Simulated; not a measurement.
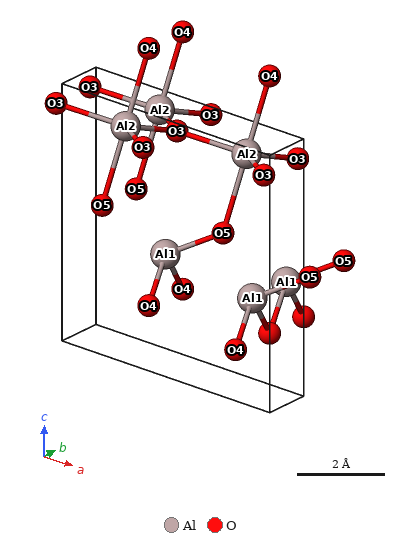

**Figure 1.** The structure as given in the input (ball-and-stick view of the cell 2 times as large as that of the calculation, set on its symmetry axes, seen slightly off an axis; bonded neighbours outside the cell are drawn too; atoms are numbered from 1 in the order of the input). An atom can appear more than once, as a periodic image.

**Al$_{2}$O$_{3}$: single-point calculation**

System: Al$_{2}$O$_{3}$ (5 atoms in the cell).
Method: DFT PBEsol, scalar-relativistic, plane waves, PAW, PAW set soft_1, no spin polarisation.

The structure derives from a Materials Project entry. Figures and captions count atoms from 1; the log counts them from 0 in places.

**The input**
```yaml
crystal:
  lattice:
    - [1.507852395, 0.8705589861, 5.7732355065]
    - [-1.507852395, 0.8705589861, 5.7732355065]
    - [0.0, -1.7411179723, 5.7732355065]
  atoms:
    - { symbol: Al, position: [0.5888099534, 0.9161858171, 0.9161858171] }
    - { symbol: Al, position: [0.3067075237, 0.3067075237, 0.3067075237] }
    - { symbol: O, position: [0.9717980845, 0.9717980845, 0.9717980845] }
    - { symbol: O, position: [0.4178903625, 0.4178903625, 0.4178903625] }
    - { symbol: O, position: [0.1935424801, 0.1935424801, 0.1935424801] }
basis:
  ecutwfc: 420
kpoints:
  mp_grid: { grid: [9, 9, 9] }
hamiltonian:
  xc: pbesol
  pseudopotentials: { kind: paw, paw: { folder: soft_1 } }
scf:
  occupations: { method: gaussian, width: 0.05 }
output:
  forces: true
  stress: true
  eigenvalues: true
  write_density: true
  write_potential: true
  elf: true
  volumetric_format: npy
```

Command:
```bash
dft run input.yaml --threads 2 --pin off --max-ram 4096MiB --backend cpu --events-out ev --progress --plain --runs-dir out
```

**What the program printed**
```
Warning: [file] the record states the generating functional pbe (its physics header spells it `PBE`), which answers neither for hamiltonian.xc's functional nor for the pbesol family's — results may be inconsistent (PPs are generated against a specific XC)
Warning: [file] the record states the generating functional pbe (its physics header spells it `PBE`), which answers neither for hamiltonian.xc's functional nor for the pbesol family's — results may be inconsistent (PPs are generated against a specific XC)
basis.fft_grid_basis auto: the FFT boxes are laid along the combinations [[1, -1, 0], [0, 1, 0], [0, -1, 1]] of the cell's own vectors, 3.016, 6.030 and 3.016 Å long. The dense box has 24×45×24 points. Along the cell's own vectors, as sized, it would have 45×45×45, 3.52 times as many. Of the 2 symmetry operations that the crystal satisfies within crystal.symmetry.tolerance (time reversal apart; of a slab, those that keep its plane) the dense box along the cell's own vectors carries 2, and the one as laid loses 1 of those. basis.fft_grid_basis: typed keeps the cell's own vectors: state it where this run's energies or levels are differenced outside the engine with another run's, or held beside a run that keeps those vectors. Those combinations have planes normal to reciprocal vector 3, as the cell's own vectors have. Each planar average written beside output.write_density, output.write_potential has a row for each plane of the box: 24. The volumetric files lie along those combinations, not along the cell's own vectors: a cube or XSF file states them, and fields.json those of NumPy files.
Engine: dft, aarch64-unknown-linux-gnu
Pseudopotentials: kind: paw
Pseudopotential: Al, paw, valence charge 3, recommended cutoff 420 eV (normal), [file]
Pseudopotential: O, paw, valence charge 6, recommended cutoff 420 eV (normal), [file]
Functional definition: PBEsol
  exchange = pbesol_x
  correlation = pbesol_c
Crystal: 5 atoms, lattice volume = 45.470 Å³
Basis set: ecut = 420 eV, 877 PW (Γ), FFT grids on a1−a2, a2, −a2+a3, exchange–correlation on 48×90×48 points (8 copies of the dense FFT grid, shifted against one another)
Bands: 17, of which v1, the nominal top of the filled ones, is band 12 counted from 1 (11 counted from 0)
Symmetry: 2 space group operations
Space group: Cm (ITA 8), of the structure as read, at distance tolerance 3.6e-5 Å
k-points: 205 of 729 (time reversal used)
Non-local potential: Al, projectors of the file, l = 0: 2, l = 1: 2, l = 2: 1
Non-local potential: O, projectors of the file, l = 0: 2, l = 1: 2, l = 2: 1
PAW form: soft (Blöchl's): semilocal exchange-correlation on the pseudo side does not see the compensation charge
PAW frozen core: Al, regenerated for the run's functional, and the local potential with it (the file was generated under x = pbe(κ = 0.804, μ = 0.2195149727645171), c = pbe(β = 0.06672455060314922))
PAW frozen core: O, regenerated for the run's functional, and the local potential with it (the file was generated under x = pbe(κ = 0.804, μ = 0.2195149727645171), c = pbe(β = 0.06672455060314922))
PAW one-centre angular grid: Al, 110 points (default); XC on 64 Gauss nodes
PAW one-centre angular grid: O, 110 points (default); XC on 64 Gauss nodes
Initial density: superposition of atomic densities (chi_scale 0.1, normalization cell, long waves kept (reshape's long-wave potential 0.01 eV rms))
Initial wavefunctions: pseudopotential atomic-orbital guess
Functional: x = pbesol(κ = 0.804, μ = 0.12345679012345678), c = pbesol(β = 0.046)
SCF iter   1: F=—  HF=-2739.718788 eV  |F-HF|=—  |Δ(HF+E_count)|=         —  Δρ=1.44e-1  dr2=8.94e0  ethr=3.10e-3  ⟨swp⟩=6.0  Hψ=19524  notcnv=0
preconditioner: auto → none  [insulator: Δε(μ)=5.750 eV  Ē_g=17.655 eV  σ=0.050 eV  W_gap=1.00  n_scr=10 (ndim 8)  ℏωp=27.0 eV  f_vac=0.000  D(μ)=0.00/eV (n_scr^D=0)  ε∞_Penn≈3.3]
SCF iter   2: F=—  HF=-2737.062002 eV  |F-HF|=—  |Δ(HF+E_count)|=    2.66e0  Δρ=3.67e-2  dr2=3.83e-1  ethr=3.10e-3  ⟨swp⟩=2.9  Hψ=8864  notcnv=0  defer=205
SCF iter   3: F=—  HF=-2736.970273 eV  |F-HF|=—  |Δ(HF+E_count)|=   9.17e-2  Δρ=1.36e-2  dr2=4.84e-2  ethr=1.60e-3  ⟨swp⟩=2.0  Hψ=3973  notcnv=0  defer=205
SCF iter   4: F=—  HF=-2736.963930 eV  |F-HF|=—  |Δ(HF+E_count)|=   6.34e-3  Δρ=1.04e-3  dr2=2.74e-4  ethr=2.02e-4  ⟨swp⟩=3.0  Hψ=6045  notcnv=0  defer=205
SCF iter   5: F=—  HF=-2736.963914 eV  |F-HF|=—  |Δ(HF+E_count)|=   1.60e-5  Δρ=2.93e-4  dr2=2.18e-5  ethr=1.14e-6  ⟨swp⟩=2.0  Hψ=5228  notcnv=0  defer=205
SCF iter   6: F=—  HF=-2736.963936 eV  |F-HF|=—  |Δ(HF+E_count)|=   2.23e-5  Δρ=6.40e-5  dr2=7.70e-7  ethr=9.10e-8  ⟨swp⟩=2.0  Hψ=5278  notcnv=0  defer=205
SCF iter   7: F=-2736.963936 eV  HF=-2736.963936 eV  |F-HF|=1.13e-9  |Δ(HF+E_count)|=   2.93e-7  Δρ=1.21e-5  dr2=2.78e-8  ethr=4.17e-10  ⟨swp⟩=13.3  Hψ=28279  notcnv=0
SCF 1 converged in 7 iterations: F = -2736.963936 eV  dr2 = 2.78e-8
  greatest PAW one-centre occupation: 0.868 electrons in one spin orbital (limit 2), on the O atom at site 4 (counted from 0), in its partial waves of l = 0
```

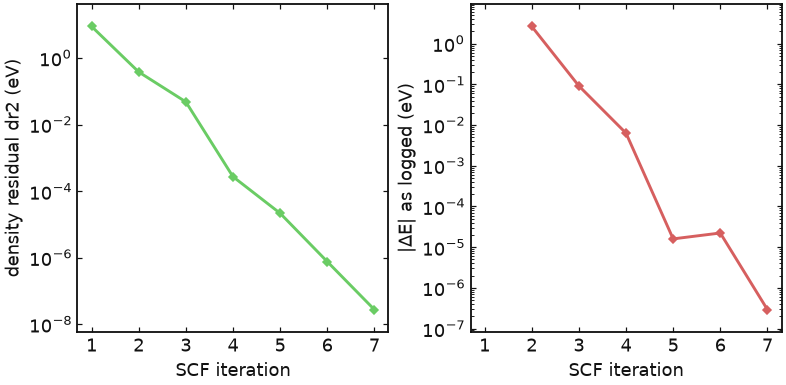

**Figure 2.** Convergence of the self-consistent field: density residual dr2 and size of the energy change against the SCF iteration. The residual falls at every step.

```
SCF converged after 7 iterations
Free energy (F): -2736.963936 eV
Harris-Foulkes:  -2736.963936 eV  (|F-HF|=1.13e-9)
Internal energy: -2736.963936 eV  (E = F + TS)
E sigma→0 (E₀):  -2736.963936 eV
Fermi energy:    9.355749 eV
--- Per-component energies (eV) ---
  E_band       = 10.291797
  E_kinetic    = 571.888290
  E_local      = -1055.183418  (includes V_loc(G=0)·N_el)
  E_nonlocal   = 180.603860
  E_hartree    = 396.438817
  E_xc         = -292.582615
  E_vxc        = -338.192654  (∫ρ·V_xc dr)
  E_paw        = -1388.498479  (= ΣΔE_a)
  E_vpaw       = -141.702628  (= ΣTr[D̂ρ^β])
  E_aug_tail   = 0.002412  (compensation charges beyond the density's cutoff)
  E_ewald      = -1149.776946
  E_core_change = 0.144142  (= ΣΔE_core)
  E_smearing   = -0.000000  (= −TS)
  E_closure    = 0.000000  (closes the sum)
  Σ components = -2736.963936   (vs F -2736.963936, Δ=0.00e0)
--- Forces (eV/Å), atoms counted from 1 ---
  atom   1  Al     8.31265619     4.79931429    -6.13790228
  atom   2  Al    -0.08502845    -0.04909120    -0.10902148
  atom   3  O      0.05249620     0.03030870     0.06753088
  atom   4  O     -0.36685383    -0.21180316    -0.94788158
  atom   5  O     -7.91335571    -4.56877805     7.12733917
  max |Σ_I F_I| component: 8.56e-5 eV/Å
--- Stress (GPa, compression-positive) ---
       33.720771      15.266336     -26.159009
       15.266336      16.092725     -15.102911
      -26.159015     -15.102914      25.897213
  P = ⅓ Tr σ = 25.2369 GPa (252.369 kbar)
--- Band table (eV; the first three rows and the last of 205) ---
  k-point 0: bands = ["-12.2363", "-10.5719", "-9.5907", "2.4122", "2.7100", "3.6421", "3.6539", "5.0875", "5.4421", "6.4049", "6.8125", "7.2582", "11.4533", "14.5323", "15.1297", "19.8021", "20.0130"]
  k-point 1: bands = ["-12.1105", "-10.5105", "-9.5424", "2.1054", "2.6425", "3.5636", "3.6368", "4.8851", "5.3237", "5.9585", "6.8157", "7.1206", "12.1305", "14.7229", "15.5587", "19.3355", "19.7589"]
  k-point 2: bands = ["-11.7638", "-10.3452", "-9.4390", "1.4038", "2.3535", "3.3511", "3.4764", "4.3621", "5.0821", "5.4369", "6.7436", "6.8555", "13.4196", "14.8397", "16.5201", "18.4606", "19.2017"]
  k-point 204: bands = ["-10.9007", "-10.0156", "-9.4279", "0.2176", "1.7599", "2.6489", "3.0375", "4.0522", "4.3039", "5.3288", "6.2210", "6.5619", "14.2487", "15.0549", "17.0941", "18.5195", "19.2836"]
```

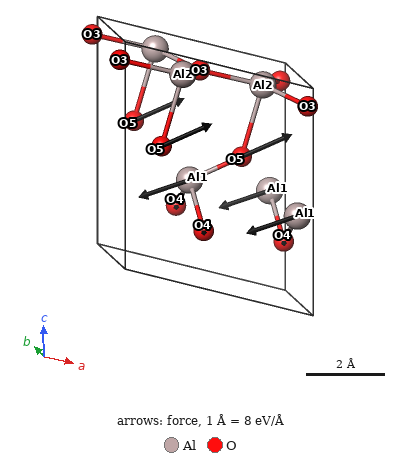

**Figure 3.** Forces on the atoms as black arrows (ball-and-stick view of the cell 2 times as large as that of the calculation, set on its symmetry axes, seen slightly off an axis; atoms are numbered from 1 in the order of the input); the smallest are left out. The largest act on O5 (11.59 eV/Å); Al1 (11.39 eV/Å). The geometry is not a stationary point of this energy.

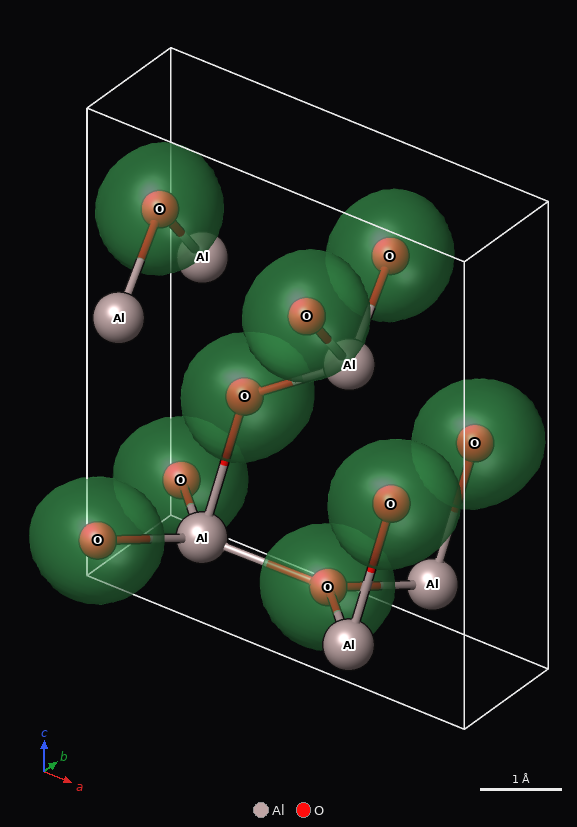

**Figure 4.** Isosurface of the valence electron density at 0.8 e/Å³ (green), seen slightly off an axis. Sticks mark near contacts. The outline is the cell set on symmetry axes. At this value the density breaks into separate islands; it holds about 65 % of the electrons treated as valence. On the grid the lowest density along these lines, outside the cores, is 1 e/Å³ (Al–O, 1.49 Å). Core electrons are frozen (PAW), so the fields are smoothed inside the atomic spheres.

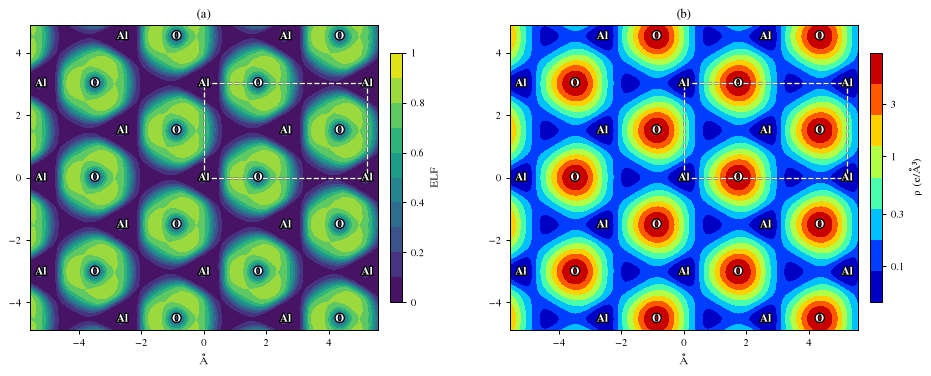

**Figure 5.** (a) electron localisation function; (b) valence charge density (pseudo) on the (001) plane of the conventional cell. The section cuts through Al and O sites. Away from the nuclei the density in this plane falls to 0.07 e/Å³ at its lowest.

**Key numbers**

```csv
quantity,value
outcome,converged
space group (tolerance 0.01 Å),Cm (8)
electrons treated,24
free energy,−2736.9639 eV
Fermi energy,9.356 eV
gap on the k-point mesh,4.20 eV
pressure,25.24 GPa
largest force (length of the vector),11.589 eV/Å
hardware,"2 threads of Arm Neoverse N1, 98 GiB of memory available, shared host"
wall time,21 s (CPU time 40 s)
peak memory,0.43 GiB
```

**Notes**

Warnings of the run: the PAW datasets were made with another functional.
